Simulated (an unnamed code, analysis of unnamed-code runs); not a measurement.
# SrCl2 (Fm-3m): the host for defect calculations

Aim: the runs on the perfect crystal SrCl2 (Fm-3m) that a defect calculation needs first.

Program: the unnamed code. Level of theory: plane-wave PAW DFT, LDA; single point of the host's primitive cell on a dense mesh, in the first sound run; inputs show where later runs differ. Results are calculated unless marked as measured.

## 1. The structure

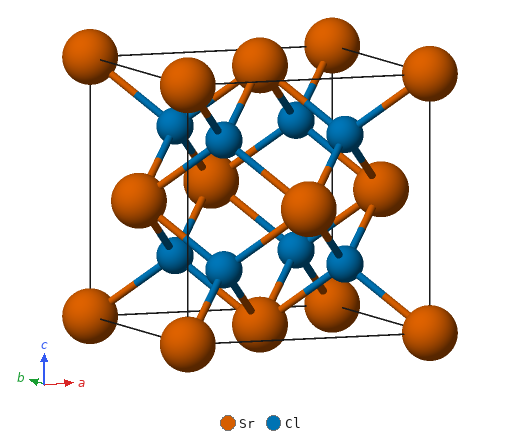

The cell as given, slightly off an axis (strontium orange, chlorine blue). This picture shows the conventional cell, with its axes. Some periodic images of atoms are drawn too.

## 2. Primitive cell on a dense mesh

A dense mesh gives the host's converged energy, against which the supercell's sampling is tested.

The input, dense/input.yaml:

```yaml
crystal:
  lattice:
    - [0.0, 3.4009588788, 3.4009588788]
    - [3.4009588788, 0.0, 3.4009588788]
    - [3.4009588788, 3.4009588788, 0.0]
  atoms:
    - { symbol: Sr, position: [0.0, 0.0, 0.0] }
    - { symbol: Cl, position: [0.75, 0.75, 0.75] }
    - { symbol: Cl, position: [0.25, 0.25, 0.25] }
basis:
  ecutwfc: 420
  xc_grid: 2
hamiltonian:
  xc: lda
kpoints:
  mp_grid: { grid: [7, 7, 7] }
scf:
  occupations: { method: fermi_dirac, width: 0.01 }
  max_iter: 80
```

On the command line:

```
$ dft run input.yaml --threads 4 --pin off --max-ram 7536MiB --backend cpu --events-out ev --progress --plain --runs-dir out
```

Numbers of over 12 decimals in the logs are rounded to 6 here.

Output:

```text
Engine: dft, x86_64-unknown-linux-gnu
Pseudopotentials: kind: paw
Pseudopotential: Sr, paw, valence charge 10, recommended cutoff 420 eV (normal), Sr.paw
Pseudopotential: Cl, paw, valence charge 7, recommended cutoff 420 eV (normal), Cl.paw
Functional definition: SPW92
  exchange = slater_x
  correlation = pw_c
Crystal: 3 atoms, lattice volume = 78.675 Å³
Basis set: ecut = 420 eV, 1471 PW (Γ), exchange–correlation on 72×72×72 points (8 copies of the dense FFT grid, shifted against one another)
Bands: 16, of which v1, the nominal top of the filled ones, is band 12 counted from 1 (11 counted from 0)
Symmetry: 48 space group operations
Space group: Fm-3m (ITA 225), of the structure as read, at distance tolerance 4.3e-5 Å
k-points: 20 of 343
Non-local potential: Sr, projectors of the file, l = 0: 3, l = 1: 2, l = 2: 2
Non-local potential: Cl, projectors of the file, l = 0: 2, l = 1: 2, l = 2: 2
PAW form: soft (Blöchl's): semilocal exchange-correlation on the pseudo side does not see the compensation charge
PAW frozen core: Sr, regenerated for the run's functional, and the local potential with it (the file was generated under x = pbe(κ = 0.804, μ = 0.219515), c = pbe(β = 0.066725))
PAW frozen core: Cl, regenerated for the run's functional, and the local potential with it (the file was generated under x = pbe(κ = 0.804, μ = 0.219515), c = pbe(β = 0.066725))
PAW one-centre angular grid: Sr, 110 points (default); XC on 64 Gauss nodes
PAW one-centre angular grid: Cl, 110 points (default); XC on 64 Gauss nodes
Initial density: superposition of atomic densities (neutral atoms: chi_scale 0, normalization atom), corrected by the library's trained network
Initial wavefunctions: pseudopotential atomic-orbital guess
Functional: x = slater, c = lda
SCF iter   1: F=—  HF=-5540.103121 eV  |F-HF|=—  |Δ(HF+E_count)|=         —  Δρ=6.45e-3  dr2=3.22e-2  ethr=1.77e-3  ⟨swp⟩=9.8  Hψ=2343  notcnv=0
preconditioner: auto → none  [insulator: Δε(μ)=5.092 eV  Ē_g=13.932 eV  σ=0.010 eV  W_gap=1.00  n_scr=14 (ndim 8)  ℏωp=19.6 eV  f_vac=0.075  D(μ)=0.00/eV (n_scr^D=0)  ε∞_Penn≈3.0]
SCF iter   2: F=—  HF=-5540.095199 eV  |F-HF|=—  |Δ(HF+E_count)|=   7.92e-3  Δρ=2.86e-3  dr2=2.81e-3  ethr=1.34e-4  ⟨swp⟩=2.9  Hψ=731  notcnv=0
SCF iter   3: F=—  HF=-5540.094638 eV  |F-HF|=—  |Δ(HF+E_count)|=   5.62e-4  Δρ=1.13e-3  dr2=5.12e-4  ethr=1.17e-5  ⟨swp⟩=2.9  Hψ=548  notcnv=0
SCF iter   4: F=—  HF=-5540.094523 eV  |F-HF|=—  |Δ(HF+E_count)|=   1.14e-4  Δρ=4.07e-5  dr2=4.65e-7  ethr=2.14e-6  ⟨swp⟩=2.0  Hψ=457  notcnv=0
SCF iter   5: F=—  HF=-5540.094527 eV  |F-HF|=—  |Δ(HF+E_count)|=   3.99e-6  Δρ=9.90e-6  dr2=2.85e-8  ethr=1.94e-9  ⟨swp⟩=2.8  Hψ=668  notcnv=0
SCF iter   6: F=-5540.094527 eV  HF=-5540.094527 eV  |F-HF|=9.92e-10  |Δ(HF+E_count)|=   6.13e-9  Δρ=2.63e-6  dr2=1.92e-9  ethr=1.19e-10  ⟨swp⟩=1.0  Hψ=904  notcnv=0
SCF 1 converged in 6 iterations: F = -5540.094527 eV  dr2 = 1.92e-9
  greatest PAW one-centre occupation: 0.986 electrons in one spin orbital (limit 2), on the Sr atom at site 0 (counted from 0), in its partial waves of l = 0
SCF converged after 6 iterations
Free energy (F): -5540.094527 eV
Harris-Foulkes:  -5540.094527 eV  (|F-HF|=9.92e-10)
Internal energy: -5540.094527 eV  (E = F + TS)
E sigma→0 (E₀):  -5540.094527 eV
Fermi energy:    6.182872 eV
--- Per-component energies (eV) ---
  E_band       = -135.247056
  E_kinetic    = 569.870325
  E_local      = -1140.826656  (includes V_loc(G=0)·N_el)
  E_nonlocal   = 266.562528
  E_hartree    = 307.897261
  E_xc         = -384.931410
  E_vxc        = -406.710023  (∫ρ·V_xc dr)
  E_paw        = -3847.715014  (= ΣΔE_a)
  E_vpaw       = -39.938394  (= ΣTr[D̂ρ^β])
  E_aug_tail   = 0.000198  (compensation charges beyond the density's cutoff)
  E_ewald      = -1311.626879
  E_core_change = 0.675119  (= ΣΔE_core)
  E_smearing   = -0.000000  (= −TS)
  E_closure    = 0.000000  (closes the sum)
  Σ components = -5540.094527   (vs F -5540.094527, Δ=0.00e0)
```

Wall time 0.4 s (4 threads of Intel Xeon Platinum 8488C (Sapphire Rapids), shared host); peak memory 0.33 GiB.

The column dr2 measures how far the density is from self-consistency, as an energy; F and HF (Harris–Foulkes) agree once it is small.

## 3. Self-consistent run

This step: plane-wave PAW DFT, LDA; single point of the defect-free supercell, a test of its k-points (unnamed code).

System of this step: SrCl2 (Fm-3m). The cell holds 81 atoms: 27 Sr and 54 Cl. Its edges and angles: a = 14.429 Å, b = 14.429 Å, c = 14.429 Å, α = 60.0°, β = 60.0°, γ = 60.0°.

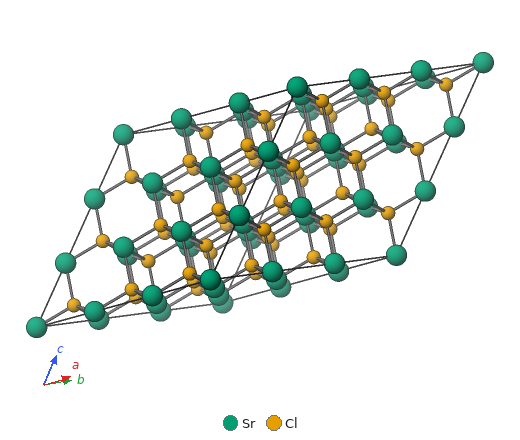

The cell of this step (strontium teal, chlorine orange). Some periodic images of atoms are drawn too.

The input, pristine.sampling/input.yaml:

```yaml
crystal:
  lattice:
    - [0.0, 10.2028766363, 10.2028766363]
    - [10.2028766363, 0.0, 10.2028766363]
    - [10.2028766363, 10.2028766363, 0.0]
  atoms:
    - { symbol: Sr, position: [0.0, 0.0, 0.0] }
    - { symbol: Cl, position: [0.25, 0.25, 0.25] }
    - { symbol: Cl, position: [0.0833333333, 0.0833333333, 0.0833333333] }
    - { symbol: Sr, position: [0.0, 0.0, 0.3333333333] }
    - { symbol: Cl, position: [0.25, 0.25, 0.5833333333] }
    - { symbol: Cl, position: [0.0833333333, 0.0833333333, 0.4166666667] }
    - { symbol: Sr, position: [0.0, 0.0, 0.6666666667] }
    - { symbol: Cl, position: [0.25, 0.25, 0.9166666667] }
    - { symbol: Cl, position: [0.0833333333, 0.0833333333, 0.75] }
    - { symbol: Sr, position: [0.0, 0.3333333333, 0.0] }
    - { symbol: Cl, position: [0.25, 0.5833333333, 0.25] }
    - { symbol: Cl, position: [0.0833333333, 0.4166666667, 0.0833333333] }
    - { symbol: Sr, position: [0.0, 0.3333333333, 0.3333333333] }
    - { symbol: Cl, position: [0.25, 0.5833333333, 0.5833333333] }
    - { symbol: Cl, position: [0.0833333333, 0.4166666667, 0.4166666667] }
    - { symbol: Sr, position: [0.0, 0.3333333333, 0.6666666667] }
    - { symbol: Cl, position: [0.25, 0.5833333333, 0.9166666667] }
    - { symbol: Cl, position: [0.0833333333, 0.4166666667, 0.75] }
    - { symbol: Sr, position: [0.0, 0.6666666667, 0.0] }
    - { symbol: Cl, position: [0.25, 0.9166666667, 0.25] }
    - { symbol: Cl, position: [0.0833333333, 0.75, 0.0833333333] }
    - { symbol: Sr, position: [0.0, 0.6666666667, 0.3333333333] }
    - { symbol: Cl, position: [0.25, 0.9166666667, 0.5833333333] }
    - { symbol: Cl, position: [0.0833333333, 0.75, 0.4166666667] }
    - { symbol: Sr, position: [0.0, 0.6666666667, 0.6666666667] }
    - { symbol: Cl, position: [0.25, 0.9166666667, 0.9166666667] }
    - { symbol: Cl, position: [0.0833333333, 0.75, 0.75] }
    - { symbol: Sr, position: [0.3333333333, 0.0, 0.0] }
    - { symbol: Cl, position: [0.5833333333, 0.25, 0.25] }
    - { symbol: Cl, position: [0.4166666667, 0.0833333333, 0.0833333333] }
    - { symbol: Sr, position: [0.3333333333, 0.0, 0.3333333333] }
    - { symbol: Cl, position: [0.5833333333, 0.25, 0.5833333333] }
    - { symbol: Cl, position: [0.4166666667, 0.0833333333, 0.4166666667] }
    - { symbol: Sr, position: [0.3333333333, 0.0, 0.6666666667] }
    - { symbol: Cl, position: [0.5833333333, 0.25, 0.9166666667] }
    - { symbol: Cl, position: [0.4166666667, 0.0833333333, 0.75] }
    - { symbol: Sr, position: [0.3333333333, 0.3333333333, 0.0] }
    - { symbol: Cl, position: [0.5833333333, 0.5833333333, 0.25] }
    - { symbol: Cl, position: [0.4166666667, 0.4166666667, 0.0833333333] }
    - { symbol: Sr, position: [0.3333333333, 0.3333333333, 0.3333333333] }
    - { symbol: Cl, position: [0.5833333333, 0.5833333333, 0.5833333333] }
    - { symbol: Cl, position: [0.4166666667, 0.4166666667, 0.4166666667] }
    - { symbol: Sr, position: [0.3333333333, 0.3333333333, 0.6666666667] }
    - { symbol: Cl, position: [0.5833333333, 0.5833333333, 0.9166666667] }
    - { symbol: Cl, position: [0.4166666667, 0.4166666667, 0.75] }
    - { symbol: Sr, position: [0.3333333333, 0.6666666667, 0.0] }
    - { symbol: Cl, position: [0.5833333333, 0.9166666667, 0.25] }
    - { symbol: Cl, position: [0.4166666667, 0.75, 0.0833333333] }
    - { symbol: Sr, position: [0.3333333333, 0.6666666667, 0.3333333333] }
    - { symbol: Cl, position: [0.5833333333, 0.9166666667, 0.5833333333] }
    - { symbol: Cl, position: [0.4166666667, 0.75, 0.4166666667] }
    - { symbol: Sr, position: [0.3333333333, 0.6666666667, 0.6666666667] }
    - { symbol: Cl, position: [0.5833333333, 0.9166666667, 0.9166666667] }
    - { symbol: Cl, position: [0.4166666667, 0.75, 0.75] }
    - { symbol: Sr, position: [0.6666666667, 0.0, 0.0] }
    - { symbol: Cl, position: [0.9166666667, 0.25, 0.25] }
    - { symbol: Cl, position: [0.75, 0.0833333333, 0.0833333333] }
    - { symbol: Sr, position: [0.6666666667, 0.0, 0.3333333333] }
    - { symbol: Cl, position: [0.9166666667, 0.25, 0.5833333333] }
    - { symbol: Cl, position: [0.75, 0.0833333333, 0.4166666667] }
    - { symbol: Sr, position: [0.6666666667, 0.0, 0.6666666667] }
    - { symbol: Cl, position: [0.9166666667, 0.25, 0.9166666667] }
    - { symbol: Cl, position: [0.75, 0.0833333333, 0.75] }
    - { symbol: Sr, position: [0.6666666667, 0.3333333333, 0.0] }
    - { symbol: Cl, position: [0.9166666667, 0.5833333333, 0.25] }
    - { symbol: Cl, position: [0.75, 0.4166666667, 0.0833333333] }
    - { symbol: Sr, position: [0.6666666667, 0.3333333333, 0.3333333333] }
    - { symbol: Cl, position: [0.9166666667, 0.5833333333, 0.5833333333] }
    - { symbol: Cl, position: [0.75, 0.4166666667, 0.4166666667] }
    - { symbol: Sr, position: [0.6666666667, 0.3333333333, 0.6666666667] }
    - { symbol: Cl, position: [0.9166666667, 0.5833333333, 0.9166666667] }
    - { symbol: Cl, position: [0.75, 0.4166666667, 0.75] }
    - { symbol: Sr, position: [0.6666666667, 0.6666666667, 0.0] }
    - { symbol: Cl, position: [0.9166666667, 0.9166666667, 0.25] }
    - { symbol: Cl, position: [0.75, 0.75, 0.0833333333] }
    - { symbol: Sr, position: [0.6666666667, 0.6666666667, 0.3333333333] }
    - { symbol: Cl, position: [0.9166666667, 0.9166666667, 0.5833333333] }
    - { symbol: Cl, position: [0.75, 0.75, 0.4166666667] }
    - { symbol: Sr, position: [0.6666666667, 0.6666666667, 0.6666666667] }
    - { symbol: Cl, position: [0.9166666667, 0.9166666667, 0.9166666667] }
    - { symbol: Cl, position: [0.75, 0.75, 0.75] }
basis:
  ecutwfc: 420
  xc_grid: 2
hamiltonian:
  xc: lda
kpoints:
  mp_grid: { grid: [1, 1, 1] }
scf:
  occupations: { method: fermi_dirac, width: 0.01 }
  max_iter: 80
```

Output:

```text
[...]
Crystal: 81 atoms, lattice volume = 2124.212 Å³
Basis set: ecut = 420 eV, 41391 PW (Γ), exchange–correlation on 200×200×200 points (8 copies of the dense FFT grid, shifted against one another)
Bands: 405, of which v1, the nominal top of the filled ones, is band 324 counted from 1 (323 counted from 0)
Symmetry: 1296 space group operations
[...]
k-points: 1
[...]
SCF iter   1: F=—  HF=-149582.776676 eV  |F-HF|=—  |Δ(HF+E_count)|=         —  Δρ=6.46e-3  dr2=8.84e-1  ethr=1.77e-3  ⟨swp⟩=13.0  Hψ=2364  notcnv=0  defer=42
[...]
SCF iter   3: F=—  HF=-149582.505001 eV  |F-HF|=—  |Δ(HF+E_count)|=   3.72e-2  Δρ=6.60e-4  dr2=8.36e-3  ethr=2.43e-5  ⟨swp⟩=3.0  Hψ=473  notcnv=0  defer=44
automatic band count: iteration 3 solves 375 bands in place of 405: the levels show a gap, and the empty bands left out lie too high to hold charge; the band table lists the bands solved (type scf.n_extra_bands for more)
SCF iter   4: F=—  HF=-149582.505120 eV  |F-HF|=—  |Δ(HF+E_count)|=   1.19e-4  Δρ=1.02e-4  dr2=3.03e-4  ethr=1.29e-6  ⟨swp⟩=3.0  Hψ=579  notcnv=0  defer=44
[...]
SCF iter   7: F=-149582.505498 eV  HF=-149582.505498 eV  |F-HF|=2.10e-8  |Δ(HF+E_count)|=   4.07e-7  Δρ=1.79e-6  dr2=7.26e-8  ethr=1.54e-10  ⟨swp⟩=3.0  Hψ=847  notcnv=0
SCF 1 converged in 7 iterations: F = -149582.505498 eV  dr2 = 7.26e-8
[...]
SCF converged after 7 iterations
Free energy (F): -149582.505498 eV
[...]
Internal energy: -149582.505498 eV  (E = F + TS)
E sigma→0 (E₀):  -149582.505498 eV
Fermi energy:    6.106569 eV
[...]
```

Run time: 8.7 s. Hardware: 4 threads; peak memory 2.3 GiB; 32 s of CPU time.

This step gave:

| Quantity | Value |
| --- | --- |
| energy over dense mesh | 5.77e-4 eV/atom |

## 4. Defect free supercell relaxed from its symmetric sites

This cell, the one that will hold the defects, is built from the relaxed host. Symmetry fixes every atom, so this run gives the energy of the symmetric cell at the supercell's k-points, the reference for the test of stability.

This step: plane-wave PAW DFT, LDA; relaxation of the defect-free supercell from its symmetric sites (unnamed code).

pristine.symmetric/input.yaml, as its differences from pristine.sampling/input.yaml of step 3:

```diff
@@ -97 +97,12 @@
   max_iter: 80
+output:
+  forces: true
+relax:
+  f_tol: 0.01
+  max_steps: 60
+  escape_saddle: false
+checkpoint:
+  write: "../pristine.symmetric.run"
+  compress: false
+  write_wavefunctions: false
+  write_every: 100000
```

Output:

```text
[... repeated set-up lines and file paths are left out, and long positions are rounded to six places ...]
[...]
Crystal: 81 atoms, lattice volume = 2124.212 Å³
Basis set: ecut = 420 eV, 41391 PW (Γ), exchange–correlation on 200×200×200 points (8 copies of the dense FFT grid, shifted against one another)
Bands: 405, of which v1, the nominal top of the filled ones, is band 324 counted from 1 (323 counted from 0)
Symmetry: 1296 space group operations
[...]
k-points: 1
[...]
SCF iter   1: F=—  HF=-149582.776681 eV  |F-HF|=—  |Δ(HF+E_count)|=         —  Δρ=6.46e-3  dr2=8.84e-1  ethr=1.77e-3  ⟨swp⟩=13.0  Hψ=2364  notcnv=0  defer=42
[...]
SCF iter   7: F=-149582.505498 eV  HF=-149582.505498 eV  |F-HF|=1.94e-8  |Δ(HF+E_count)|=   4.08e-7  Δρ=1.57e-6  dr2=6.04e-8  ethr=1.54e-11  ⟨swp⟩=3.0  Hψ=1650  notcnv=0
SCF 1 converged in 7 iterations: F = -149582.505498 eV  dr2 = 6.04e-8
[...]
relax step   1: F+E_penalty+E_count = -149582.50549793 eV  Δ(F+E_penalty+E_count) = +0.000e0 eV  max|allowed force component| = 3.850e-24 eV/Å  Δτ_max = 0.0000 Å  (7 SCF iters, accepted)
NSCF: frozen V_eff on 1 k-points
the search or the solves at the SCF's close seem to have found levels that the self-consistency loop had missed (the run counts 3). By its estimate they hold under 1e-12 electrons; where the run keeps them, the occupations were computed again with them
SCF converged after 7 iterations
Free energy (F): -149582.505498 eV
[...]
Internal energy: -149582.505498 eV  (E = F + TS)
E sigma→0 (E₀):  -149582.505498 eV
Fermi energy:    6.106569 eV
[...]
--- Band table (eV) ---
[...]
--- Relaxed structure (1 steps of the walk, 1 accepted, 0 SCFs on fresh bases) ---
  F+E_penalty+E_count = -149582.50549793 eV   max|allowed force component| = 3.850e-24 eV/Å
  atoms:
    - { symbol: Sr, position: [0.0, 0.0, 0.0] }
    - { symbol: Cl, position: [0.25, 0.25, 0.25] }
    - { symbol: Cl, position: [0.083333, 0.083333, 0.083333] }
    - { symbol: Sr, position: [0.0, 0.0, 0.333333] }
    - { symbol: Cl, position: [0.25, 0.25, 0.583333] }
    - { symbol: Cl, position: [0.083333, 0.083333, 0.416667] }
    - { symbol: Sr, position: [0.0, 0.0, 0.666667] }
    - { symbol: Cl, position: [0.25, 0.25, 0.916667] }
    - { symbol: Cl, position: [0.083333, 0.083333, 0.75] }
    - { symbol: Sr, position: [0.0, 0.333333, 0.0] }
    - { symbol: Cl, position: [0.25, 0.583333, 0.25] }
    - { symbol: Cl, position: [0.083333, 0.416667, 0.083333] }
    - { symbol: Sr, position: [0.0, 0.333333, 0.333333] }
    - { symbol: Cl, position: [0.25, 0.583333, 0.583333] }
    - { symbol: Cl, position: [0.083333, 0.416667, 0.416667] }
    - { symbol: Sr, position: [-2.7755575615628914e-17, 0.333333, 0.666667] }
    - { symbol: Cl, position: [0.25, 0.583333, 0.916667] }
    - { symbol: Cl, position: [0.083333, 0.416667, 0.75] }
    - { symbol: Sr, position: [0.0, 0.666667, 0.0] }
    - { symbol: Cl, position: [0.25, 0.916667, 0.25] }
    - { symbol: Cl, position: [0.083333, 0.75, 0.083333] }
    - { symbol: Sr, position: [-5.551115123125783e-17, 0.666667, 0.333333] }
    - { symbol: Cl, position: [0.25, 0.916667, 0.583333] }
    - { symbol: Cl, position: [0.083333, 0.75, 0.416667] }
    - { symbol: Sr, position: [0.0, 0.666667, 0.666667] }
    - { symbol: Cl, position: [0.25, 0.916667, 0.916667] }
    - { symbol: Cl, position: [0.083333, 0.750000, 0.75] }
    - { symbol: Sr, position: [0.333333, 0.0, 0.0] }
    - { symbol: Cl, position: [0.583333, 0.25, 0.25] }
    - { symbol: Cl, position: [0.416667, 0.083333, 0.083333] }
    - { symbol: Sr, position: [0.333333, 0.0, 0.333333] }
    - { symbol: Cl, position: [0.583333, 0.25, 0.583333] }
    - { symbol: Cl, position: [0.416667, 0.083333, 0.416667] }
    - { symbol: Sr, position: [0.333333, -2.7755575615628914e-17, 0.666667] }
    - { symbol: Cl, position: [0.583333, 0.25, 0.916667] }
    - { symbol: Cl, position: [0.416667, 0.083333, 0.75] }
    - { symbol: Sr, position: [0.333333, 0.333333, 0.0] }
    - { symbol: Cl, position: [0.583333, 0.583333, 0.25] }
    - { symbol: Cl, position: [0.416667, 0.416667, 0.083333] }
    - { symbol: Sr, position: [0.333333, 0.333333, 0.333333] }
    - { symbol: Cl, position: [0.583333, 0.583333, 0.583333] }
    - { symbol: Cl, position: [0.416667, 0.416667, 0.416667] }
    - { symbol: Sr, position: [0.333333, 0.333333, 0.666667] }
    - { symbol: Cl, position: [0.583333, 0.583333, 0.916667] }
    - { symbol: Cl, position: [0.416667, 0.416667, 0.750000] }
    - { symbol: Sr, position: [0.333333, 0.666667, 0.0] }
    - { symbol: Cl, position: [0.583333, 0.916667, 0.25] }
    - { symbol: Cl, position: [0.416667, 0.750000, 0.083333] }
    - { symbol: Sr, position: [0.333333, 0.666667, 0.333333] }
    - { symbol: Cl, position: [0.583333, 0.916667, 0.583333] }
    - { symbol: Cl, position: [0.416667, 0.750000, 0.416667] }
    - { symbol: Sr, position: [0.333333, 0.666667, 0.666667] }
    - { symbol: Cl, position: [0.583333, 0.916667, 0.916667] }
    - { symbol: Cl, position: [0.416667, 0.750000, 0.750000] }
    - { symbol: Sr, position: [0.666667, 0.0, 0.0] }
    - { symbol: Cl, position: [0.916667, 0.25, 0.25] }
    - { symbol: Cl, position: [0.75, 0.083333, 0.083333] }
    - { symbol: Sr, position: [0.666667, -5.551115123125783e-17, 0.333333] }
    - { symbol: Cl, position: [0.916667, 0.25, 0.583333] }
    - { symbol: Cl, position: [0.75, 0.083333, 0.416667] }
    - { symbol: Sr, position: [0.666667, 0.0, 0.666667] }
    - { symbol: Cl, position: [0.916667, 0.25, 0.916667] }
    - { symbol: Cl, position: [0.750000, 0.083333, 0.75] }
    - { symbol: Sr, position: [0.666667, 0.333333, 0.0] }
    - { symbol: Cl, position: [0.916667, 0.583333, 0.25] }
    - { symbol: Cl, position: [0.750000, 0.416667, 0.083333] }
    - { symbol: Sr, position: [0.666667, 0.333333, 0.333333] }
    - { symbol: Cl, position: [0.916667, 0.583333, 0.583333] }
    - { symbol: Cl, position: [0.750000, 0.416667, 0.416667] }
    - { symbol: Sr, position: [0.666667, 0.333333, 0.666667] }
    - { symbol: Cl, position: [0.916667, 0.583333, 0.916667] }
    - { symbol: Cl, position: [0.750000, 0.416667, 0.750000] }
    - { symbol: Sr, position: [0.666667, 0.666667, 0.0] }
    - { symbol: Cl, position: [0.916667, 0.916667, 0.25] }
    - { symbol: Cl, position: [0.750000, 0.750000, 0.083333] }
    - { symbol: Sr, position: [0.666667, 0.666667, 0.333333] }
    - { symbol: Cl, position: [0.916667, 0.916667, 0.583333] }
    - { symbol: Cl, position: [0.750000, 0.750000, 0.416667] }
    - { symbol: Sr, position: [0.666667, 0.666667, 0.666667] }
    - { symbol: Cl, position: [0.916667, 0.916667, 0.916667] }
    - { symbol: Cl, position: [0.750000, 0.750000, 0.750000] }
```

Wall time 15 s (4 threads); peak memory 2.4 GiB.

The forces vanish from the start, and no atom moves.

[end of part 1 of 2]

[Logs are printed without paths, hosts, clocks, repeated set-up lines and the standing remarks that a program may print on its own settings, such as how far it seeks lower states.]

[Hosts, paths, dates, database ids (printed as entryN), source tags and the programs' standing remarks are cut or masked in the printed files.]

[Runs of the host that timed out are not shown.]

[For some hosts the program warned that the k-mesh of the response run may be too coarse for force constants and the static dielectric constant; such warnings are not always shown.]
